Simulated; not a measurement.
**MnCuO₂: geometry relaxation (part 1 of 2)**

MnCuO₂ (C2/m, 4 atoms in the cell), computed with DFT, PBE, plane waves, PAW, Ueff = 3.9 eV on Mn d; Ueff = 4 eV on Cu d, spin-polarised.

The structure derives from an entry of the Crystallography Open Database.

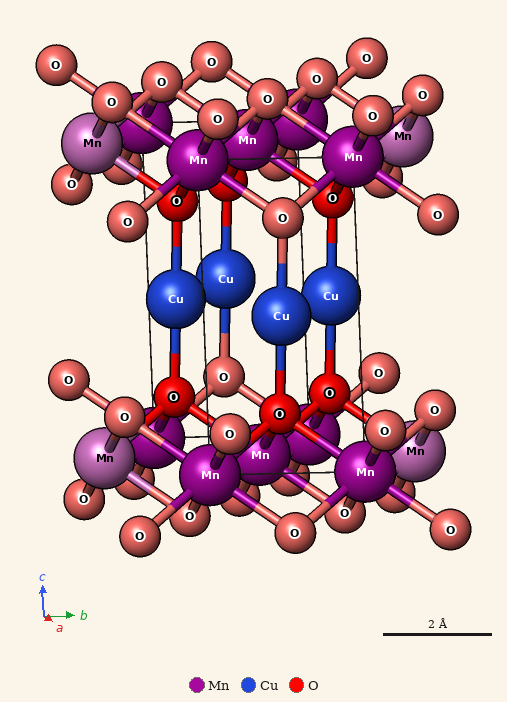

Fig. 1: The input geometry (ball-and-stick view of the cell 2 times as large as that of the calculation, set on its symmetry axes, seen slightly off an axis; neighbours outside the cell are drawn fainter). Near neighbours in the crystal (not all of them lie inside the picture): Mn has 6 O at 1.96 to 2.33 Å; Cu has 2 O at 1.87 Å; O has 1 Cu at 1.87 Å and 3 Mn at 1.96 to 2.33 Å.

## Input
```yaml
crystal:
  lattice:
    - [2.8861640827, -1.4741221598, 0.0643300387]
    - [2.8861640827, 1.4741221598, 0.0643300387]
    - [-1.4135271134, 0.0, 5.7418567987]
  atoms:
    - { symbol: Mn, position: [0.0, 0.0, 0.0], spin: 3.82 }
    - { symbol: Cu, position: [0.5, 0.5, 0.5], spin: 0.05 }
    - { symbol: O, position: [0.4016932823, 0.4016932823, 0.1776757342] }
    - { symbol: O, position: [0.5983067177, 0.5983067177, 0.8223242658] }
basis:
  ecutwfc: 300
  ecutrho_ratio: 4
kpoints:
  mp_grid: { grid: [6, 6, 4] }
hamiltonian:
  xc: pbe
  hubbard:
    sites:
      - { species: Mn, l: d, u_eff: 3.9, starting_ns: start.occupation_matrices }
      - { species: Cu, l: d, u_eff: 4.0, starting_ns: start.occupation_matrices }
    ns_hold: { iters: 6 }
scf:
  occupations: { method: gaussian, width: 0.05 }
  lower_state_search: "off"
output:
  forces: true
  stress: true
  eigenvalues: true
  populations: true
magnetization:
  spin_polarized: true
relax:
  f_tol: 0.01
  max_steps: 40
  cell: { stress_tol: 0.1, fix: [volume] }
```

Launched with:
```bash
dft run input.yaml --threads 2 --pin off --max-ram 5120MiB --backend cpu --events-out ev --progress --plain --runs-dir out
```

## The program's output
```
Warning: basis.ecutwfc = 300 eV is below the records' recommended 420 eV, and the density's cutoff is lower with it unless basis.ecutrho_ratio is high enough to keep the records' density cutoff: compare with a run at a higher cutoff
Warning: basis.ecutrho_ratio = 4 (ecutrho = 1200 eV) is below the records' recommended 1680 eV
Mn: projections on atomic orbitals take those of the free atom [Ne] 3s2 3p6 3d5 4s2, of charge +0.00 (hamiltonian.pseudopotentials.projection_atoms); the dataset's partial waves leave at most 9.0e-7 of an orbital's norm unspanned inside its sphere
Cu: projections on atomic orbitals take those of the free atom [Ne] 3s2 3p6 3d10 4s1, of charge +0.00 (hamiltonian.pseudopotentials.projection_atoms); the dataset's partial waves leave at most 2.0e-6 of an orbital's norm unspanned inside its sphere
O: projections on atomic orbitals take those of the free atom [He] 2s2 2p4, of charge +0.00 (hamiltonian.pseudopotentials.projection_atoms); the dataset's partial waves leave at most 1.9e-8 of an orbital's norm unspanned inside its sphere
hamiltonian.hubbard.sites[].starting_ns: atoms 0, 1 take their starting occupation matrices from start.occupation_matrices, whose run converged (SHA-256 )
Engine: dft, aarch64-unknown-linux-gnu
Pseudopotentials: kind: paw
Pseudopotential: Mn, paw, valence charge 15, recommended cutoff 420 eV (normal), Mn.paw
Pseudopotential: Cu, paw, valence charge 19, recommended cutoff 420 eV (normal), Cu.paw
Pseudopotential: O, paw, valence charge 6, recommended cutoff 420 eV (normal), O.paw
Functional definition: PBE
  parameter kappa = 0.804
  parameter beta = 0.06672455060314922
  exchange = pbe_x(kappa = kappa, mu = beta*pi^2/3)
  correlation = pbe_c(beta = beta)
Crystal: 4 atoms, lattice volume = 49.126 Å³
Basis set: ecut = 300 eV, 597 PW (Γ), exchange–correlation on 40×40×72 points (8 copies of the dense FFT grid, shifted against one another)
Bands: 30, of which v1, the nominal top of the filled ones, is band 23 counted from 1 (22 counted from 0)
Symmetry: 4 space group operations
Space group: C2/m (ITA 12), of the structure as read, at distance tolerance 3.7e-5 Å
Magnetic group: BNS 12.58 (UNI 65), of the structure as read, at distance tolerance 3.7e-5 Å
k-points: 47 of 144
Non-local potential: Mn, projectors of the file, l = 0: 3, l = 1: 2, l = 2: 3, l = 3: 1
Non-local potential: Cu, projectors of the file, l = 0: 3, l = 1: 2, l = 2: 3, l = 3: 1
Non-local potential: O, projectors of the file, l = 0: 2, l = 1: 2, l = 2: 1
PAW form: soft (Blöchl's): semilocal exchange-correlation on the pseudo side does not see the compensation charge
PAW one-centre angular grid: Mn, 590 points (default); XC on 64 Gauss nodes
PAW one-centre angular grid: Cu, 590 points (default); XC on 64 Gauss nodes
PAW one-centre angular grid: O, 110 points (default); XC on 64 Gauss nodes
Initial density: superposition of atomic densities (chi_scale 0.1, normalization cell, long waves kept (reshape's long-wave potential 0.21 eV rms))
Starting moments: Σ|m| = 3.87 μB on 2 of 4 sites
Initial wavefunctions: pseudopotential atomic-orbital guess
Functional: x = pbe(κ = 0.804, μ = 0.2195149727645171), c = pbe(β = 0.06672455060314922)
SCF iter   1: F=—  HF=-11655.869504 eV  |F-HF|=—  |Δ(HF+E_count)|=         —  Δρ=8.96e-2 (↑8.96e-2 ↓5.59e-2)  dr2=7.93e0  dr2_m=3.97e-1  M=4.000 μB ∫|m|=4.167 μB  β_m=0.30  ethr=3.10e-3  ⟨swp⟩=4.3  Hψ=9383  notcnv=0
preconditioner: auto → Resta (q_TF=auto, 2.699 Å⁻¹)  ε∞=8.1  [insulator: Δε(μ)=0.097 eV  Ē_g=10.853 eV  σ=0.050 eV  W_gap=0.73  n_scr=18 (ndim 8)  ℏωp=29.0 eV  f_vac=0.006  D(μ)=0.30/eV (n_scr^D=0)  ε∞_Penn≈8.1]
spin=Collinear: Resta preconditioning applied to the charge; magnetization (m = ρ↑ − ρ↓) channel mixes plain (no charge-response kernel on spin).
SCF iter   2: F=—  HF=-11654.930228 eV  |F-HF|=—  |Δ(HF+E_count)|=   9.39e-1  Δρ=3.67e-2 (↑3.67e-2 ↓2.45e-2)  dr2=3.82e-1  dr2_m=2.54e-1  M=4.000 μB ∫|m|=4.235 μB  β_m=0.30  ethr=3.10e-3  ⟨swp⟩=2.6  Hψ=5887  notcnv=0  defer=148
SCF iter   3: F=—  HF=-11655.070013 eV  |F-HF|=—  |Δ(HF+E_count)|=   1.40e-1  Δρ=2.66e-2 (↑2.66e-2 ↓1.77e-2)  dr2=1.97e-1  dr2_m=1.34e-1  M=4.000 μB ∫|m|=4.253 μB  β_m=0.30  ethr=8.29e-4  ⟨swp⟩=2.0  Hψ=3516  notcnv=0  defer=150
SCF iter   4: F=—  HF=-11655.156102 eV  |F-HF|=—  |Δ(HF+E_count)|=   8.61e-2  Δρ=1.33e-2 (↑1.33e-2 ↓1.27e-2)  dr2=2.07e-2  dr2_m=7.00e-2  M=4.000 μB ∫|m|=4.270 μB  β_m=0.30  ethr=4.28e-4  ⟨swp⟩=2.2  Hψ=4924  notcnv=0  defer=153
SCF iter   5: F=—  HF=-11655.204162 eV  |F-HF|=—  |Δ(HF+E_count)|=   4.81e-2  Δρ=1.02e-2 (↑8.38e-3 ↓1.02e-2)  dr2=9.12e-3  dr2_m=3.60e-2  M=4.000 μB ∫|m|=4.278 μB  β_m=1.00  ethr=4.51e-5  ⟨swp⟩=2.3  Hψ=5481  notcnv=0  defer=155
SCF iter   6: F=—  HF=-11655.226491 eV  |F-HF|=—  |Δ(HF+E_count)|=   2.23e-2  Δρ=1.21e-3 (↑8.87e-4 ↓1.21e-3)  dr2=7.00e-4  dr2_m=1.88e-4  M=4.000 μB ∫|m|=4.297 μB  β_m=1.00  ethr=1.98e-5  ⟨swp⟩=2.0  Hψ=5301  notcnv=0  defer=155
SCF iter   7: F=—  HF=-11655.239152 eV  |F-HF|=—  |Δ(HF+E_count)|=   1.27e-2  Δρ=6.91e-4 (↑6.91e-4 ↓6.41e-4)  dr2=3.87e-4  dr2_m=9.41e-6  M=4.000 μB ∫|m|=4.301 μB  β_m=0.30  ethr=1.52e-6  ⟨swp⟩=2.3  Hψ=4974  notcnv=0  defer=155
Mixer restart at iter 7: flushing history
spin-set hold released at iteration 7 (site moments contracting): the magnetisation degrees of freedom join the quasi-Newton model from the next iteration; the mixer history was flushed
SCF iter   8: F=—  HF=-11655.245296 eV  |F-HF|=—  |Δ(HF+E_count)|=         —  Δρ=5.41e-4 (↑5.41e-4 ↓5.16e-4)  dr2=2.72e-4  dr2_m=8.73e-6  M=4.000 μB ∫|m|=4.301 μB  β_m=0.30  ethr=8.42e-7  ⟨swp⟩=2.0  Hψ=2783  notcnv=0  defer=155
SCF iter   9: F=—  HF=-11655.248335 eV  |F-HF|=—  |Δ(HF+E_count)|=   3.04e-3  Δρ=4.06e-4 (↑4.02e-4 ↓4.06e-4)  dr2=1.78e-4  dr2_m=7.05e-6  M=4.000 μB ∫|m|=4.302 μB  β_m=0.65  ethr=5.92e-7  ⟨swp⟩=1.5  Hψ=2708  notcnv=0  defer=155
SCF iter  10: F=—  HF=-11655.251312 eV  |F-HF|=—  |Δ(HF+E_count)|=   2.98e-3  Δρ=1.02e-4 (↑1.02e-4 ↓8.12e-5)  dr2=1.97e-5  dr2_m=1.93e-6  M=4.000 μB ∫|m|=4.302 μB  β_m=0.82  ethr=3.86e-7  ⟨swp⟩=2.0  Hψ=4805  notcnv=0  defer=155
SCF iter  11: F=—  HF=-11655.251313 eV  |F-HF|=—  |Δ(HF+E_count)|=   1.69e-6  Δρ=5.57e-5 (↑5.57e-5 ↓5.49e-5)  dr2=6.03e-6  dr2_m=2.45e-7  M=4.000 μB ∫|m|=4.302 μB  β_m=0.91  ethr=4.27e-8  ⟨swp⟩=2.1  Hψ=3846  notcnv=0  defer=155
SCF iter  12: F=—  HF=-11655.251315 eV  |F-HF|=—  |Δ(HF+E_count)|=   2.20e-6  Δρ=9.11e-5 (↑9.11e-5 ↓4.11e-5)  dr2=7.45e-6  dr2_m=4.23e-7  M=4.000 μB ∫|m|=4.302 μB  β_m=0.76  ethr=1.31e-8  ⟨swp⟩=2.0  Hψ=4352  notcnv=0  defer=155
SCF iter  13: F=—  HF=-11655.251315 eV  |F-HF|=—  |Δ(HF+E_count)|=   7.71e-7  Δρ=2.32e-5 (↑2.05e-5 ↓2.32e-5)  dr2=6.60e-7  dr2_m=1.96e-8  M=4.000 μB ∫|m|=4.302 μB  β_m=0.81  ethr=1.31e-8  ⟨swp⟩=2.1  Hψ=4021  notcnv=0  defer=155
SCF iter  14: F=—  HF=-11655.251315 eV  |F-HF|=—  |Δ(HF+E_count)|=   1.44e-7  Δρ=2.90e-5 (↑2.90e-5 ↓2.51e-5)  dr2=7.98e-7  dr2_m=4.16e-9  M=4.000 μB ∫|m|=4.302 μB  β_m=0.58  ethr=1.44e-9  ⟨swp⟩=2.0  Hψ=4825  notcnv=0  defer=155
SCF iter  15: F=-11655.251315 eV  HF=-11655.251315 eV  |F-HF|=2.88e-9  |Δ(HF+E_count)|=   1.82e-7  Δρ=5.85e-6 (↑5.85e-6 ↓4.07e-6)  dr2=2.29e-8  dr2_m=1.66e-9  M=4.000 μB ∫|m|=4.302 μB  ethr=2.17e-10  ⟨swp⟩=6.7  Hψ=10862  notcnv=0
SCF 1 converged in 15 iterations: F = -11655.251315 eV  dr2 = 2.29e-8
  greatest PAW one-centre occupation: 1.002 electrons in one spin orbital (limit 2), on the Mn atom at site 0 (counted from 0), in its partial waves of l = 1
relax step   1: F+E_penalty+E_count = -11655.25131463 eV  Δ(F+E_penalty+E_count) = +0.000e0 eV  max|allowed force component| = 1.784e-2 eV/Å  Δτ_max = 0.0000 Å  P = -0.218 GPa  Ω = 49.126 Å³  fix = [volume]  reactions: volume -0.218 GPa  (15 SCF iters, dr2 threshold 1.00e-7 eV, accepted)
Basis set: ecut = 300 eV, 603 PW (Γ), exchange–correlation on 40×40×72 points (8 copies of the dense FFT grid, shifted against one another)
Initial density: handed on by an earlier stage of this run
Starting moments: Σ|m| = 3.87 μB on 2 of 4 sites; this step starts from the density that it was given
Initial wavefunctions: those handed on with the density
iter 1 solved again at ethr=3.00e-7 eV; its pass at ethr=3.10e-3 eV (dr2=1.38e-4 eV) is discarded
SCF iter   1: F=—  HF=-11655.251857 eV  |F-HF|=—  |Δ(HF+E_count)|=         —  Δρ=6.82e-4 (↑6.82e-4 ↓4.41e-4)  dr2=1.36e-4  dr2_m=4.38e-5  M=4.000 μB ∫|m|=4.302 μB  β_m=0.30  ethr=3.00e-7  ⟨swp⟩=2.1  Hψ=12424  notcnv=0
preconditioner: auto → Resta (q_TF=auto, 2.699 Å⁻¹)  ε∞=7.5  [insulator: Δε(μ)=0.416 eV  Ē_g=11.351 eV  σ=0.050 eV  W_gap=1.00  n_scr=18 (ndim 8)  ℏωp=29.0 eV  f_vac=0.051  D(μ)=0.00/eV (n_scr^D=0)  ε∞_Penn≈7.5]
spin=Collinear: Resta preconditioning applied to the charge; magnetization (m = ρ↑ − ρ↓) channel mixes plain (no charge-response kernel on spin).
SCF iter   2: F=—  HF=-11655.251888 eV  |F-HF|=—  |Δ(HF+E_count)|=   3.16e-5  Δρ=4.85e-4 (↑4.85e-4 ↓3.09e-4)  dr2=6.00e-5  dr2_m=2.35e-5  M=4.000 μB ∫|m|=4.302 μB  β_m=0.61  ethr=2.95e-7  ⟨swp⟩=1.0  Hψ=2820  notcnv=0
SCF iter   3: F=—  HF=-11655.251940 eV  |F-HF|=—  |Δ(HF+E_count)|=   5.19e-5  Δρ=2.01e-4 (↑2.01e-4 ↓1.51e-4)  dr2=4.11e-5  dr2_m=1.33e-6  M=4.000 μB ∫|m|=4.302 μB  β_m=0.49  ethr=1.30e-7  ⟨swp⟩=2.0  Hψ=4321  notcnv=0
SCF iter   4: F=—  HF=-11655.251934 eV  |F-HF|=—  |Δ(HF+E_count)|=   6.22e-6  Δρ=3.58e-5 (↑3.12e-5 ↓3.58e-5)  dr2=1.52e-6  dr2_m=7.43e-8  M=4.000 μB ∫|m|=4.302 μB  β_m=0.61  ethr=8.92e-8  ⟨swp⟩=2.0  Hψ=3625  notcnv=0
SCF iter   5: F=—  HF=-11655.251934 eV  |F-HF|=—  |Δ(HF+E_count)|=   3.13e-7  Δρ=2.22e-5 (↑2.22e-5 ↓1.86e-5)  dr2=6.71e-7  dr2_m=1.21e-8  M=4.000 μB ∫|m|=4.302 μB  β_m=0.59  ethr=3.31e-9  ⟨swp⟩=2.2  Hψ=4162  notcnv=0
SCF iter   6: F=—  HF=-11655.251934 eV  |F-HF|=—  |Δ(HF+E_count)|=   2.91e-8  Δρ=6.50e-6 (↑6.50e-6 ↓5.70e-6)  dr2=5.12e-8  dr2_m=2.31e-9  M=4.000 μB ∫|m|=4.302 μB  β_m=0.73  ethr=1.46e-9  ⟨swp⟩=2.1  Hψ=3960  notcnv=0
SCF iter   7: F=—  HF=-11655.251934 eV  |F-HF|=—  |Δ(HF+E_count)|=   2.60e-8  Δρ=2.71e-6 (↑2.71e-6 ↓2.57e-6)  dr2=9.71e-9  dr2_m=2.76e-10  M=4.000 μB ∫|m|=4.302 μB  β_m=0.73  ethr=1.11e-10  ⟨swp⟩=1.9  Hψ=7609  notcnv=0
Mixer restart at iter 7: flushing history
SCF iter   8: F=—  HF=-11655.251935 eV  |F-HF|=—  |Δ(HF+E_count)|=         —  Δρ=2.56e-6 (↑2.56e-6 ↓2.42e-6)  dr2=9.11e-9  dr2_m=2.73e-10  M=4.000 μB ∫|m|=4.302 μB  β_m=0.73  ethr=2.11e-11  ⟨swp⟩=1.0  Hψ=2820  notcnv=0
SCF iter   9: F=—  HF=-11655.251972 eV  |F-HF|=—  |Δ(HF+E_count)|=   3.79e-5  Δρ=7.37e-5 (↑7.37e-5 ↓1.37e-5)  dr2=5.34e-7  dr2_m=7.49e-7  M=4.000 μB ∫|m|=4.302 μB  β_m=0.50  ethr=1.98e-11  ⟨swp⟩=3.1  Hψ=6557  notcnv=0
SCF iter  10: F=—  HF=-11655.251981 eV  |F-HF|=—  |Δ(HF+E_count)|=   8.81e-6  Δρ=5.36e-5 (↑5.36e-5 ↓1.39e-5)  dr2=3.57e-7  dr2_m=4.03e-7  M=4.000 μB ∫|m|=4.302 μB  β_m=0.93  ethr=1.98e-11  ⟨swp⟩=1.0  Hψ=9439  notcnv=0
SCF iter  11: F=—  HF=-11655.251986 eV  |F-HF|=—  |Δ(HF+E_count)|=   4.41e-6  Δρ=7.33e-5 (↑7.33e-5 ↓6.34e-5)  dr2=5.33e-6  dr2_m=3.19e-8  M=4.000 μB ∫|m|=4.302 μB  β_m=0.64  ethr=1.98e-11  ⟨swp⟩=5.0  Hψ=11208  notcnv=0  recentre
SCF iter  12: F=-11655.251984 eV  HF=-11655.251984 eV  |F-HF|=2.36e-9  |Δ(HF+E_count)|=   1.32e-6  Δρ=3.84e-6 (↑3.84e-6 ↓3.10e-6)  dr2=9.10e-9  dr2_m=1.57e-9  M=4.000 μB ∫|m|=4.302 μB  ethr=1.98e-11  ⟨swp⟩=1.0  Hψ=10103  notcnv=0
SCF 2 converged in 12 iterations: F = -11655.251984 eV  dr2 = 9.10e-9
relax step   2: F+E_penalty+E_count = -11655.25198436 eV  Δ(F+E_penalty+E_count) = -6.697e-4 eV  max|allowed force component| = 2.908e-2 eV/Å  Δτ_max = 0.0066 Å  P = -0.439 GPa  Ω = 49.126 Å³  fix = [volume]  reactions: volume -0.439 GPa  (12 SCF iters, dr2 threshold 4.00e-7 eV, accepted)
[... from here on the SCF iterations and repeated set-up lines of each step are left out, up to the last step ...]
SCF 3 converged in 10 iterations: F = -11655.252090 eV  dr2 = 5.73e-8
relax step   3: F+E_penalty+E_count = -11655.25208964 eV  Δ(F+E_penalty+E_count) = -1.053e-4 eV  max|allowed force component| = 1.806e-2 eV/Å  Δτ_max = 0.0014 Å  P = -0.358 GPa  Ω = 49.126 Å³  fix = [volume]  reactions: volume -0.358 GPa  (10 SCF iters, dr2 threshold 2.47e-7 eV, accepted)
SCF 4 converged in 9 iterations: F = -11655.252123 eV  dr2 = 1.54e-8
relax step   4: F+E_penalty+E_count = -11655.25212278 eV  Δ(F+E_penalty+E_count) = -3.315e-5 eV  max|allowed force component| = 1.124e-2 eV/Å  Δτ_max = 0.0003 Å  P = -0.326 GPa  Ω = 49.126 Å³  energy of the carried Pulay correction = -1.574e-15 eV  fix = [volume]  reactions: volume -0.326 GPa  (9 SCF iters, dr2 threshold 1.06e-7 eV, accepted)
SCF 5 converged in 13 iterations: F = -11655.252150 eV  dr2 = 6.68e-10
relax step   5: F+E_penalty+E_count = -11655.25214959 eV  Δ(F+E_penalty+E_count) = -2.681e-5 eV  max|allowed force component| = 5.826e-3 eV/Å  Δτ_max = 0.0012 Å  P = -0.303 GPa  Ω = 49.126 Å³  fix = [volume]  reactions: volume -0.303 GPa  (13 SCF iters, dr2 threshold 7.89e-9 eV, accepted)
SCF 6 converged in 11 iterations: F = -11655.250746 eV  dr2 = 1.19e-10
relax step   6: F+E_penalty+E_count = -11655.25074566 eV  Δ(F+E_penalty+E_count) = +1.404e-3 eV  max|allowed force component| = 6.104e-3 eV/Å  Δτ_max = 0.0000 Å  P = -0.300 GPa  Ω = 49.126 Å³  fix = [volume]  reactions: volume -0.300 GPa  stress off target by 6.54e-1 GPa on what of the cell is left free  SCF on the basis re-selected at this cell (its energy is not comparable with the rows above)  (11 SCF iters)
SCF 7 converged in 10 iterations: F = -11655.250015 eV  dr2 = 1.34e-7
relax step   7: F+E_penalty+E_count = -11655.25001482 eV  Δ(F+E_penalty+E_count) = +7.308e-4 eV  max|allowed force component| = 9.074e-3 eV/Å  Δτ_max = 0.0022 Å  P = -0.187 GPa  Ω = 49.126 Å³  energy of the carried Pulay correction = -9.966e-4 eV  fix = [volume]  reactions: volume -0.187 GPa  (10 SCF iters, dr2 threshold 4.00e-7 eV, accepted)
SCF 8 converged in 13 iterations: F = -11655.254649 eV  dr2 = 9.59e-11
relax step   8: F+E_penalty+E_count = -11655.25464864 eV  Δ(F+E_penalty+E_count) = -4.634e-3 eV  max|allowed force component| = 8.957e-3 eV/Å  Δτ_max = 0.0000 Å  P = -0.202 GPa  Ω = 49.126 Å³  fix = [volume]  reactions: volume -0.202 GPa  stress off target by 4.32e-1 GPa on what of the cell is left free  SCF on the basis re-selected at this cell (its energy is not comparable with the rows above)  (13 SCF iters)
SCF 9 converged in 10 iterations: F = -11655.254075 eV  dr2 = 1.40e-7
relax step   9: F+E_penalty+E_count = -11655.25407451 eV  Δ(F+E_penalty+E_count) = +5.741e-4 eV  max|allowed force component| = 1.301e-3 eV/Å  Δτ_max = 0.0008 Å  P = -0.126 GPa  Ω = 49.126 Å³  energy of the carried Pulay correction = -6.869e-4 eV  fix = [volume]  reactions: volume -0.126 GPa  (10 SCF iters, dr2 threshold 4.00e-7 eV, accepted)
SCF 10 converged in 13 iterations: F = -11655.252634 eV  dr2 = 4.35e-12
relax step  10: F+E_penalty+E_count = -11655.25263371 eV  Δ(F+E_penalty+E_count) = +1.441e-3 eV  max|allowed force component| = 3.473e-3 eV/Å  Δτ_max = 0.0000 Å  P = -0.115 GPa  Ω = 49.126 Å³  fix = [volume]  reactions: volume -0.115 GPa  stress off target by 2.14e-1 GPa on what of the cell is left free  SCF on the basis re-selected at this cell (its energy is not comparable with the rows above)  (13 SCF iters)
SCF 11 converged in 9 iterations: F = -11655.252311 eV  dr2 = 9.20e-9
relax step  11: F+E_penalty+E_count = -11655.25231147 eV  Δ(F+E_penalty+E_count) = +3.222e-4 eV  max|allowed force component| = 5.452e-4 eV/Å  Δτ_max = 0.0003 Å  P = -0.064 GPa  Ω = 49.126 Å³  energy of the carried Pulay correction = -3.568e-4 eV  fix = [volume]  reactions: volume -0.064 GPa  (9 SCF iters, dr2 threshold 1.14e-7 eV, accepted)
SCF 12 converged in 13 iterations: F = -11655.252529 eV  dr2 = 8.48e-12
relax step  12: F+E_penalty+E_count = -11655.25252873 eV  Δ(F+E_penalty+E_count) = -2.173e-4 eV  max|allowed force component| = 8.625e-4 eV/Å  Δτ_max = 0.0000 Å  P = -0.053 GPa  Ω = 49.126 Å³  fix = [volume]  reactions: volume -0.053 GPa  stress off target by 1.19e-1 GPa on what of the cell is left free  SCF on the basis re-selected at this cell (its energy is not comparable with the rows above)  (13 SCF iters)
SCF 13 converged in 10 iterations: F = -11655.252358 eV  dr2 = 3.36e-9
relax step  13: F+E_penalty+E_count = -11655.25235847 eV  Δ(F+E_penalty+E_count) = +1.703e-4 eV  max|allowed force component| = 1.997e-3 eV/Å  Δτ_max = 0.0003 Å  P = -0.027 GPa  Ω = 49.126 Å³  energy of the carried Pulay correction = -1.817e-4 eV  fix = [volume]  reactions: volume -0.027 GPa  (10 SCF iters, dr2 threshold 3.57e-8 eV, accepted)
iter 1 solved again at ethr=4.20e-8 eV; its pass at ethr=3.10e-3 eV (dr2=1.93e-5 eV) is discarded
```

Timing: a run of the calculation behind this (4 atoms in its input) took 1.8 min on 2 threads of Intel Xeon Platinum 8259CL (Skylake/Cascade Lake), with a peak memory of 0.49 GiB. The host was shared with other jobs. The program was a development build.
